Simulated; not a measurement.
**Geometry relaxation of NiP$_{8}$ (part 1 of 3)**

- system: NiP$_{8}$ (slab, 9 atoms in the cell)
- method: DFT PBE+D3(BJ), scalar-relativistic, plane waves, PAW, spin-polarised

The structure derives from an entry of the Crystallography Open Database. The input holds or restrains some coordinates. Forces given for the steps count only the free coordinates. It belongs to a series of runs on one base structure; here: Ni put at a top P site.

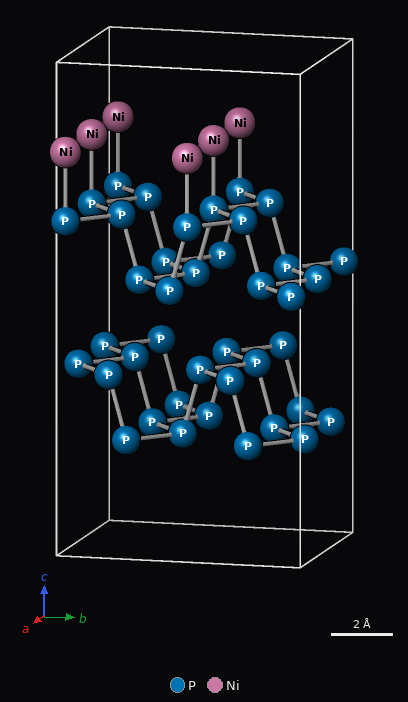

The structure as given in the input (ball-and-stick view of the 2 × 2 repeat of the cell, with the vacuum cut short, seen slightly off an axis). An atom can appear more than once, as a periodic image.

Summary

| quantity | value |
| --- | --- |
| outcome | converged under the restraints of the input |
| electrons treated | 58 |
| free energy | −11887.3811 eV |
| work function, top face | 3.96 eV |
| work function, bottom face | 4.42 eV |
| Fermi energy | 1.468 eV |
| gap on the k-point mesh | 0.11 eV |
| net moment of the cell | 0.00 μB |
| integrated absolute moment | 0.00 μB |
| final volume | 363.61 Å³ |
| work function (upper face) | 3.96 eV |
| largest force (length of the vector) at the end, held atoms and coordinates included | 0.125 eV/Å |
| hardware | 1 thread of Intel Xeon @ 2.90GHz (Ice Lake), 192 GiB of memory available, shared host |
| wall time | 28 min |
| peak memory | 0.86 GiB |

Notes

Notes on the run: some starting moments were not kept.

Input
```yaml
crystal:
  lattice:
    - [3.3225242763, 0.0, 0.0]
    - [0.0, 4.1668625179, 0.0]
    - [0.0, 0.0, 26.264115208]
  atoms:
    - { symbol: P, position: [0.5, 0.9280971913, 0.3236354978] }
    - { symbol: P, position: [0.0, 0.5719028087, 0.3236354978] }
    - { symbol: P, position: [0.5, 0.0719028087, 0.4061950983] }
    - { symbol: P, position: [0.0, 0.4280971913, 0.4061950983] }
    - { symbol: P, position: [0.0, 0.9278177948, 0.5173263562] }
    - { symbol: P, position: [0.5, 0.5721822052, 0.5173263562] }
    - { symbol: P, position: [0.0, 0.0732359461, 0.5997013609] }
    - { symbol: P, position: [0.5, 0.4267640539, 0.5997013609] }
    - { symbol: Ni, position: [0.0, 0.0732359461, 0.6880348144], spin: 2.0 }
basis:
  ecutwfc: 420
kpoints:
  mp_grid: { grid: [9, 7, 1] }
hamiltonian:
  xc: pbe
  dispersion: d3bj
scf:
  occupations: { method: gaussian, width: 0.1 }
output:
  forces: true
  eigenvalues: true
  populations: true
  write_density: true
  write_potential: true
  elf: true
  volumetric_format: npy
magnetization:
  spin_polarized: true
relax:
  adjacent_minimum: "off"
  f_tol: 0.03
  max_steps: 70
  constraints: [{ sites: [0, 1, 2, 3] }]
efield:
  axis: 3
  dipole_correction: true
  ramp_width: 0.04
```

Run as:
```bash
dft run input.yaml --threads 1 --pin off --max-ram 2560MiB --backend cpu --events-out ev --progress --plain --runs-dir out
```

Log
```
Engine: dft, x86_64-unknown-linux-gnu
Pseudopotentials: kind: paw
Pseudopotential: P, paw, valence charge 5, recommended cutoff 420 eV (normal), P.paw
Pseudopotential: Ni, paw, valence charge 18, recommended cutoff 420 eV (normal), Ni.paw
Functional definition: PBE
  parameter kappa = 0.804
  parameter beta = 0.06672455060314922
  exchange = pbe_x(kappa = kappa, mu = beta*pi^2/3)
  correlation = pbe_c(beta = beta)
Crystal: 9 atoms, lattice volume = 363.614 Å³
Basis set: ecut = 420 eV, 7065 PW (Γ), exchange–correlation on 48×60×360 points (8 copies of the dense FFT grid, shifted against one another)
Bands: 39, of which v1, the nominal top of the filled ones, is band 29 counted from 1 (28 counted from 0)
Symmetry: 2 space group operations
k-points: 20 of 63 (time reversal used)
Non-local potential: P, projectors of the file, l = 0: 2, l = 1: 2, l = 2: 2
Non-local potential: Ni, projectors of the file, l = 0: 3, l = 1: 2, l = 2: 3, l = 3: 1
PAW form: soft (Blöchl's): semilocal exchange-correlation on the pseudo side does not see the compensation charge
PAW one-centre angular grid: P, 110 points (default); XC on 64 Gauss nodes
PAW one-centre angular grid: Ni, 590 points (default); XC on 64 Gauss nodes
Starting moments: Σ|m| = 2 μB on 1 of 9 sites
Initial wavefunctions: pseudopotential atomic-orbital guess
Functional: x = pbe(κ = 0.804, μ = 0.2195149727645171), c = pbe(β = 0.06672455060314922)
SCF iter   1: F=—  HF=-11883.518891 eV  |F-HF|=—  |Δ(HF+E_count)|=         —  Δρ=3.13e-2 (↑1.34e-2 ↓3.13e-2)  dr2=3.62e0  dr2_m=8.11e-1  M=1.325 μB ∫|m|=1.509 μB  β_m=0.89  ethr=3.10e-3  p=-0.000 e·Å  D=-6.75e-7 V/Å  ΔV_dip=0.00 eV  dr2_dipole=7.16e-2  V_vac-E_F(+/−)=5.35/5.35 eV  ⟨swp⟩=11.0  Hψ=9801  notcnv=0
Mixer restart at iter 1: flushing history
efield: sawtooth ramp at fractional position 0.9858 (placed from the atoms, in the widest stretch of the axis that holds none; the zero of the levels goes with the place), width 0.0400; the density the first Hamiltonian is built on has a dipole p = -0.000 e·Å; the dipole correction subtracts the counter field D = -6.75e-7 V/Å, which shifts the + side's vacuum level by +0.00 eV against the − side's; the planar-averaged density in the ramp window peaks in size at 4.3e-6 e/Å³
preconditioner: auto → LDOS  [metal: Δε(μ)=0.012 eV  Ē_g=8.034 eV  σ=0.100 eV  W_gap=0.07  n_scr=48 (ndim 8)  ℏωp=13.8 eV  f_vac=0.492  D(μ)=7.01/eV (n_scr^D=32)]
spin=Collinear: LDOS preconditioning applied to the charge; magnetization (m = ρ↑ − ρ↓) channel mixes plain (no charge-response kernel on spin).
SCF iter   2: F=—  HF=-11883.803799 eV  |F-HF|=—  |Δ(HF+E_count)|=   2.85e-1  Δρ=1.31e-2 (↑9.71e-3 ↓1.31e-2)  dr2=1.29e0  dr2_m=2.51e-2  M=1.323 μB ∫|m|=1.542 μB  β_m=0.41  ethr=3.10e-3  p=0.003 e·Å  D=1.64e-3 V/Å  ΔV_dip=-0.04 eV  dr2_dipole=7.88e-3  V_vac-E_F(+/−)=4.95/4.99 eV  ⟨swp⟩=2.1  Hψ=2538  notcnv=0  defer=101
density mixer auto → msr1: a metal under ldos (density of states about μ 1.01 of a free-electron gas's, 48 screened modes)
SCF iter   3: F=—  HF=-11884.387494 eV  |F-HF|=—  |Δ(HF+E_count)|=   5.84e-1  Δρ=5.44e-3 (↑5.44e-3 ↓4.12e-3)  dr2=2.23e-1  dr2_m=1.07e-2  M=1.208 μB ∫|m|=1.454 μB  β_m=0.69  ethr=2.22e-3  p=0.011 e·Å  D=5.53e-3 V/Å  ΔV_dip=-0.15 eV  dr2_dipole=4.41e-3  V_vac-E_F(+/−)=4.53/4.67 eV  ⟨swp⟩=2.3  Hψ=2293  notcnv=0  defer=120
SCF iter   4: F=—  HF=-11884.980854 eV  |F-HF|=—  |Δ(HF+E_count)|=         —  Δρ=6.46e-3 (↑3.42e-3 ↓6.46e-3)  dr2=1.73e-1  dr2_m=7.51e-2  M=0.927 μB ∫|m|=1.154 μB  β_m=0.69  ethr=3.85e-4  p=-0.004 e·Å  D=-1.92e-3 V/Å  ΔV_dip=0.05 eV  dr2_dipole=1.28e-3  V_vac-E_F(+/−)=4.34/4.29 eV  ⟨swp⟩=2.8  Hψ=3360  notcnv=0  defer=111
SCF iter   5: F=—  HF=-11885.071525 eV  |F-HF|=—  |Δ(HF+E_count)|=   9.07e-2  Δρ=3.91e-3 (↑1.84e-3 ↓3.91e-3)  dr2=3.69e-1  dr2_m=1.87e-2  M=0.862 μB ∫|m|=1.074 μB  β_m=0.64  ethr=2.98e-4  p=0.054 e·Å  D=2.68e-2 V/Å  ΔV_dip=-0.70 eV  dr2_dipole=3.58e-2  V_vac-E_F(+/−)=4.18/4.88 eV  ⟨swp⟩=3.1  Hψ=2818  notcnv=0  defer=112
SCF iter   6: F=—  HF=-11885.038663 eV  |F-HF|=—  |Δ(HF+E_count)|=   3.29e-2  Δρ=2.70e-3 (↑1.15e-3 ↓2.70e-3)  dr2=5.63e-2  dr2_m=1.06e-2  M=0.856 μB ∫|m|=1.063 μB  β_m=0.79  ethr=2.98e-4  p=0.010 e·Å  D=5.18e-3 V/Å  ΔV_dip=-0.14 eV  dr2_dipole=6.64e-3  V_vac-E_F(+/−)=4.16/4.30 eV  ⟨swp⟩=3.0  Hψ=2690  notcnv=0  defer=113
SCF iter   7: F=—  HF=-11885.052397 eV  |F-HF|=—  |Δ(HF+E_count)|=   1.37e-2  Δρ=1.36e-3 (↑1.36e-3 ↓8.75e-4)  dr2=8.85e-3  dr2_m=3.04e-3  M=0.807 μB ∫|m|=1.000 μB  β_m=0.80  ethr=9.71e-5  p=0.029 e·Å  D=1.44e-2 V/Å  ΔV_dip=-0.38 eV  dr2_dipole=1.02e-4  V_vac-E_F(+/−)=4.08/4.46 eV  ⟨swp⟩=2.2  Hψ=2427  notcnv=0  defer=113
SCF iter   8: F=—  HF=-11885.052201 eV  |F-HF|=—  |Δ(HF+E_count)|=   1.96e-4  Δρ=1.05e-3 (↑3.26e-4 ↓1.05e-3)  dr2=1.23e-3  dr2_m=1.53e-3  M=0.772 μB ∫|m|=0.955 μB  β_m=0.90  ethr=1.53e-5  p=0.032 e·Å  D=1.60e-2 V/Å  ΔV_dip=-0.42 eV  dr2_dipole=5.89e-5  V_vac-E_F(+/−)=4.04/4.46 eV  ⟨swp⟩=2.5  Hψ=2828  notcnv=0  defer=110
SCF iter   9: F=—  HF=-11885.053047 eV  |F-HF|=—  |Δ(HF+E_count)|=   8.47e-4  Δρ=3.08e-4 (↑1.05e-4 ↓3.08e-4)  dr2=3.74e-4  dr2_m=1.10e-4  M=0.752 μB ∫|m|=0.926 μB  β_m=0.95  ethr=2.12e-6  p=0.036 e·Å  D=1.80e-2 V/Å  ΔV_dip=-0.47 eV  dr2_dipole=2.62e-6  V_vac-E_F(+/−)=4.00/4.47 eV  ⟨swp⟩=2.5  Hψ=2821  notcnv=0  defer=110
SCF iter  10: F=—  HF=-11885.053159 eV  |F-HF|=—  |Δ(HF+E_count)|=   1.12e-4  Δρ=2.70e-4 (↑9.48e-5 ↓2.70e-4)  dr2=2.92e-4  dr2_m=8.19e-5  M=0.752 μB ∫|m|=0.925 μB  β_m=0.97  ethr=6.46e-7  p=0.035 e·Å  D=1.73e-2 V/Å  ΔV_dip=-0.45 eV  dr2_dipole=2.99e-6  V_vac-E_F(+/−)=4.00/4.46 eV  ⟨swp⟩=2.3  Hψ=2707  notcnv=0  defer=110
SCF iter  11: F=—  HF=-11885.053237 eV  |F-HF|=—  |Δ(HF+E_count)|=   7.76e-5  Δρ=2.62e-4 (↑2.96e-5 ↓2.62e-4)  dr2=6.24e-5  dr2_m=6.25e-5  M=0.753 μB ∫|m|=0.925 μB  β_m=0.41  ethr=5.03e-7  p=0.035 e·Å  D=1.76e-2 V/Å  ΔV_dip=-0.46 eV  dr2_dipole=1.32e-9  V_vac-E_F(+/−)=4.01/4.47 eV  ⟨swp⟩=2.0  Hψ=2292  notcnv=0  defer=110
SCF iter  12: F=-11885.053800 eV  HF=-11885.053877 eV  |F-HF|=7.72e-5  |Δ(HF+E_count)|=   6.40e-4  Δρ=5.10e-4 (↑8.67e-5 ↓5.10e-4)  dr2=4.22e-4  dr2_m=2.43e-4  M=0.754 μB ∫|m|=0.925 μB  β_m=0.32  ethr=1.08e-7  p=0.034 e·Å  D=1.71e-2 V/Å  ΔV_dip=-0.45 eV  dr2_dipole=8.52e-8  V_vac-E_F(+/−)=4.01/4.46 eV  ⟨swp⟩=3.3  Hψ=3378  notcnv=0  defer=110  recentre
SCF iter  13: F=-11885.053984 eV  HF=-11885.053836 eV  |F-HF|=1.49e-4  |Δ(HF+E_count)|=   4.14e-5  Δρ=4.67e-4 (↑5.13e-5 ↓4.67e-4)  dr2=1.27e-4  dr2_m=2.05e-4  M=0.752 μB ∫|m|=0.921 μB  β_m=0.35  ethr=1.08e-7  p=0.035 e·Å  D=1.76e-2 V/Å  ΔV_dip=-0.46 eV  dr2_dipole=4.31e-7  V_vac-E_F(+/−)=4.00/4.47 eV  ⟨swp⟩=3.4  Hψ=3594  notcnv=0  defer=110
SCF iter  14: F=-11885.054914 eV  HF=-11885.054716 eV  |F-HF|=1.97e-4  |Δ(HF+E_count)|=   8.81e-4  Δρ=5.39e-4 (↑6.51e-5 ↓5.39e-4)  dr2=1.60e-4  dr2_m=2.83e-4  M=0.759 μB ∫|m|=0.926 μB  β_m=0.63  ethr=1.08e-7  p=0.035 e·Å  D=1.76e-2 V/Å  ΔV_dip=-0.46 eV  dr2_dipole=2.76e-6  V_vac-E_F(+/−)=4.00/4.46 eV  ⟨swp⟩=2.9  Hψ=2817  notcnv=0  defer=110
SCF iter  15: F=-11885.055544 eV  HF=-11885.055721 eV  |F-HF|=1.77e-4  |Δ(HF+E_count)|=   1.00e-3  Δρ=5.58e-4 (↑1.41e-4 ↓5.58e-4)  dr2=5.15e-4  dr2_m=3.66e-4  M=0.781 μB ∫|m|=0.942 μB  β_m=0.79  ethr=1.08e-7  p=0.035 e·Å  D=1.76e-2 V/Å  ΔV_dip=-0.46 eV  dr2_dipole=3.86e-5  V_vac-E_F(+/−)=3.99/4.46 eV  ⟨swp⟩=3.1  Hψ=3060  notcnv=0  defer=110
SCF iter  16: F=-11885.055577 eV  HF=-11885.055737 eV  |F-HF|=1.60e-4  |Δ(HF+E_count)|=   1.62e-5  Δρ=5.40e-4 (↑9.23e-5 ↓5.40e-4)  dr2=4.51e-4  dr2_m=2.91e-4  M=0.788 μB ∫|m|=0.946 μB  β_m=0.64  ethr=1.08e-7  p=0.035 e·Å  D=1.73e-2 V/Å  ΔV_dip=-0.45 eV  dr2_dipole=5.05e-5  V_vac-E_F(+/−)=4.00/4.45 eV  ⟨swp⟩=2.2  Hψ=2942  notcnv=0  defer=110
SCF iter  17: F=-11885.055497 eV  HF=-11885.055306 eV  |F-HF|=1.91e-4  |Δ(HF+E_count)|=   4.31e-4  Δρ=5.08e-4 (↑5.13e-5 ↓5.08e-4)  dr2=1.38e-4  dr2_m=2.41e-4  M=0.769 μB ∫|m|=0.934 μB  β_m=0.82  ethr=1.08e-7  p=0.035 e·Å  D=1.73e-2 V/Å  ΔV_dip=-0.46 eV  dr2_dipole=6.03e-6  V_vac-E_F(+/−)=4.01/4.46 eV  ⟨swp⟩=3.1  Hψ=3001  notcnv=0  defer=110
SCF iter  18: F=-11885.055874 eV  HF=-11885.055833 eV  |F-HF|=4.14e-5  |Δ(HF+E_count)|=   5.27e-4  Δρ=2.29e-4 (↑2.41e-5 ↓2.29e-4)  dr2=3.21e-5  dr2_m=4.88e-5  M=0.780 μB ∫|m|=0.941 μB  β_m=0.91  ethr=1.08e-7  p=0.035 e·Å  D=1.72e-2 V/Å  ΔV_dip=-0.45 eV  dr2_dipole=3.32e-6  V_vac-E_F(+/−)=4.01/4.46 eV  ⟨swp⟩=2.9  Hψ=2857  notcnv=0  defer=110
SCF iter  19: F=-11885.055699 eV  HF=-11885.055673 eV  |F-HF|=2.61e-5  |Δ(HF+E_count)|=   1.59e-4  Δρ=5.18e-4 (↑4.15e-5 ↓5.18e-4)  dr2=2.88e-4  dr2_m=2.33e-4  M=0.800 μB ∫|m|=0.955 μB  β_m=0.91  ethr=5.54e-8  p=0.035 e·Å  D=1.74e-2 V/Å  ΔV_dip=-0.46 eV  dr2_dipole=7.61e-7  V_vac-E_F(+/−)=4.00/4.46 eV  ⟨swp⟩=3.1  Hψ=3511  notcnv=0  defer=110  recentre
SCF iter  20: F=-11885.055919 eV  HF=-11885.055931 eV  |F-HF|=1.17e-5  |Δ(HF+E_count)|=   2.58e-4  Δρ=1.28e-4 (↑3.04e-5 ↓1.28e-4)  dr2=3.56e-5  dr2_m=1.32e-5  M=0.785 μB ∫|m|=0.945 μB  β_m=0.71  ethr=5.54e-8  p=0.035 e·Å  D=1.72e-2 V/Å  ΔV_dip=-0.45 eV  dr2_dipole=2.59e-7  V_vac-E_F(+/−)=4.01/4.46 eV  ⟨swp⟩=3.0  Hψ=3012  notcnv=0  defer=110
SCF iter  21: F=-11885.055954 eV  HF=-11885.055953 eV  |F-HF|=7.47e-7  |Δ(HF+E_count)|=   2.25e-5  Δρ=3.86e-5 (↑5.97e-6 ↓3.86e-5)  dr2=1.48e-6  dr2_m=1.46e-6  M=0.789 μB ∫|m|=0.947 μB  β_m=0.85  ethr=5.54e-8  p=0.035 e·Å  D=1.72e-2 V/Å  ΔV_dip=-0.45 eV  dr2_dipole=1.06e-9  V_vac-E_F(+/−)=4.01/4.46 eV  ⟨swp⟩=2.0  Hψ=2751  notcnv=0  defer=110
SCF iter  22: F=-11885.055954 eV  HF=-11885.055956 eV  |F-HF|=1.76e-6  |Δ(HF+E_count)|=   2.76e-6  Δρ=2.30e-5 (↑5.99e-6 ↓2.30e-5)  dr2=2.00e-6  dr2_m=3.53e-7  M=0.790 μB ∫|m|=0.948 μB  ethr=2.56e-9  p=0.035 e·Å  D=1.72e-2 V/Å  ΔV_dip=-0.45 eV  dr2_dipole=1.35e-7  V_vac-E_F(+/−)=4.01/4.46 eV  ⟨swp⟩=21.0  Hψ=16723  notcnv=0
at 6 of the mixer's solves, the last at iteration 17, it left a direction of its history that read negative out of its fit and stepped the other way along it
SCF 1 converged in 22 iterations: F = -11885.055954 eV  dr2 = 2.00e-6
  greatest PAW one-centre occupation: 1.002 electrons in one spin orbital (limit 2), on the Ni atom at site 8 (counted from 0), in its partial waves of l = 1
relax step   1: F+E_penalty+E_count = -11885.05595441 eV  Δ(F+E_penalty+E_count) = +0.000e0 eV  max|allowed force component| = 1.449e0 eV/Å  Δτ_max = 0.0000 Å  (22 SCF iters, dr2 threshold 2.25e-5 eV, accepted)
Initial density: handed on by an earlier stage of this run
Starting moments: Σ|m| = 2 μB on 1 of 9 sites; this step starts from the density that it was given
Initial wavefunctions: those handed on with the density
iter 1 solved again at ethr=6.27e-4 eV; its pass at ethr=3.10e-3 eV (dr2=3.63e-1 eV) is discarded
SCF iter   1: F=—  HF=-11884.965735 eV  |F-HF|=—  |Δ(HF+E_count)|=         —  Δρ=1.90e-2 (↑9.28e-3 ↓1.90e-2)  dr2=3.65e-1  dr2_m=6.24e-1  M=0.563 μB ∫|m|=0.757 μB  β_m=1.00  ethr=6.27e-4  p=0.035 e·Å  D=1.72e-2 V/Å  ΔV_dip=-0.45 eV  dr2_dipole=2.97e-2  V_vac-E_F(+/−)=3.96/4.41 eV  ⟨swp⟩=1.9  Hψ=6955  notcnv=0  defer=101
efield: sawtooth ramp at fractional position 0.9858 (handed on by an earlier solve), width 0.0400; the density the first Hamiltonian is built on has a dipole p = 0.035 e·Å; the dipole correction subtracts the counter field D = 1.72e-2 V/Å, which shifts the + side's vacuum level by -0.45 eV against the − side's; the planar-averaged density in the ramp window peaks in size at 6.5e-6 e/Å³
preconditioner: auto → LDOS  [metal: Δε(μ)=0.024 eV  Ē_g=7.869 eV  σ=0.100 eV  W_gap=0.14  n_scr=48 (ndim 8)  ℏωp=13.8 eV  f_vac=0.508  D(μ)=3.21/eV (n_scr^D=10)]
spin=Collinear: LDOS preconditioning applied to the charge; magnetization (m = ρ↑ − ρ↓) channel mixes plain (no charge-response kernel on spin).
SCF iter   2: F=—  HF=-11885.211553 eV  |F-HF|=—  |Δ(HF+E_count)|=   2.46e-1  Δρ=3.76e-3 (↑3.51e-3 ↓3.76e-3)  dr2=8.24e-2  dr2_m=1.27e-3  M=0.584 μB ∫|m|=0.782 μB  β_m=0.31  ethr=6.27e-4  p=0.045 e·Å  D=2.22e-2 V/Å  ΔV_dip=-0.58 eV  dr2_dipole=6.30e-3  V_vac-E_F(+/−)=3.86/4.44 eV  ⟨swp⟩=2.0  Hψ=2993  notcnv=0  defer=109
density mixer auto → msr1: a metal under ldos (density of states about μ 1.03 of a free-electron gas's, 48 screened modes)
SCF iter   3: F=—  HF=-11885.201942 eV  |F-HF|=—  |Δ(HF+E_count)|=   9.61e-3  Δρ=2.78e-3 (↑2.78e-3 ↓1.77e-3)  dr2=1.83e-2  dr2_m=4.14e-3  M=0.597 μB ∫|m|=0.790 μB  β_m=0.51  ethr=1.42e-4  p=0.048 e·Å  D=2.40e-2 V/Å  ΔV_dip=-0.63 eV  dr2_dipole=8.61e-4  V_vac-E_F(+/−)=3.83/4.46 eV  ⟨swp⟩=2.0  Hψ=1881  notcnv=0  defer=112
SCF iter   4: F=—  HF=-11885.212765 eV  |F-HF|=—  |Δ(HF+E_count)|=   1.08e-2  Δρ=5.11e-4 (↑4.34e-4 ↓5.11e-4)  dr2=5.45e-4  dr2_m=1.60e-4  M=0.601 μB ∫|m|=0.786 μB  β_m=0.75  ethr=3.15e-5  p=0.049 e·Å  D=2.42e-2 V/Å  ΔV_dip=-0.64 eV  dr2_dipole=1.39e-5  V_vac-E_F(+/−)=3.84/4.47 eV  ⟨swp⟩=2.0  Hψ=2754  notcnv=0  defer=112
SCF iter   5: F=—  HF=-11885.214726 eV  |F-HF|=—  |Δ(HF+E_count)|=   1.96e-3  Δρ=3.56e-4 (↑3.56e-4 ↓2.34e-4)  dr2=5.47e-4  dr2_m=1.96e-4  M=0.594 μB ∫|m|=0.777 μB  β_m=0.88  ethr=9.39e-7  p=0.046 e·Å  D=2.30e-2 V/Å  ΔV_dip=-0.60 eV  dr2_dipole=8.43e-5  V_vac-E_F(+/−)=3.85/4.45 eV  ⟨swp⟩=3.0  Hψ=3144  notcnv=0  defer=111
SCF iter   6: F=—  HF=-11885.215076 eV  |F-HF|=—  |Δ(HF+E_count)|=   3.50e-4  Δρ=4.77e-4 (↑1.28e-4 ↓4.77e-4)  dr2=2.53e-3  dr2_m=1.98e-4  M=0.586 μB ∫|m|=0.767 μB  β_m=0.78  ethr=9.39e-7  p=0.050 e·Å  D=2.47e-2 V/Å  ΔV_dip=-0.65 eV  dr2_dipole=3.10e-4  V_vac-E_F(+/−)=3.86/4.50 eV  ⟨swp⟩=2.2  Hψ=2738  notcnv=0  defer=111  recentre
SCF iter   7: F=—  HF=-11885.214867 eV  |F-HF|=—  |Δ(HF+E_count)|=   2.09e-4  Δρ=2.42e-4 (↑6.34e-5 ↓2.42e-4)  dr2=4.23e-4  dr2_m=4.50e-5  M=0.584 μB ∫|m|=0.763 μB  β_m=0.71  ethr=9.39e-7  p=0.046 e·Å  D=2.29e-2 V/Å  ΔV_dip=-0.60 eV  dr2_dipole=3.26e-5  V_vac-E_F(+/−)=3.86/4.46 eV  ⟨swp⟩=2.1  Hψ=2272  notcnv=0  defer=111
SCF iter   8: F=—  HF=-11885.214804 eV  |F-HF|=—  |Δ(HF+E_count)|=   6.29e-5  Δρ=7.80e-5 (↑5.69e-5 ↓7.80e-5)  dr2=7.40e-5  dr2_m=3.49e-6  M=0.585 μB ∫|m|=0.763 μB  β_m=0.67  ethr=7.29e-7  p=0.047 e·Å  D=2.36e-2 V/Å  ΔV_dip=-0.62 eV  dr2_dipole=1.18e-5  V_vac-E_F(+/−)=3.85/4.47 eV  ⟨swp⟩=2.1  Hψ=2187  notcnv=0  defer=111
SCF iter   9: F=-11885.214799 eV  HF=-11885.214804 eV  |F-HF|=5.12e-6  |Δ(HF+E_count)|=   1.25e-7  Δρ=4.32e-5 (↑1.35e-5 ↓4.32e-5)  dr2=7.95e-6  dr2_m=1.69e-6  M=0.583 μB ∫|m|=0.761 μB  ethr=1.28e-7  p=0.047 e·Å  D=2.34e-2 V/Å  ΔV_dip=-0.61 eV  dr2_dipole=5.69e-7  V_vac-E_F(+/−)=3.85/4.47 eV  ⟨swp⟩=20.4  Hψ=16839  notcnv=0
SCF 2 converged in 9 iterations: F = -11885.214799 eV  dr2 = 7.95e-6
[... from here on the iterations of each SCF are left out, up to the last one ...]
```
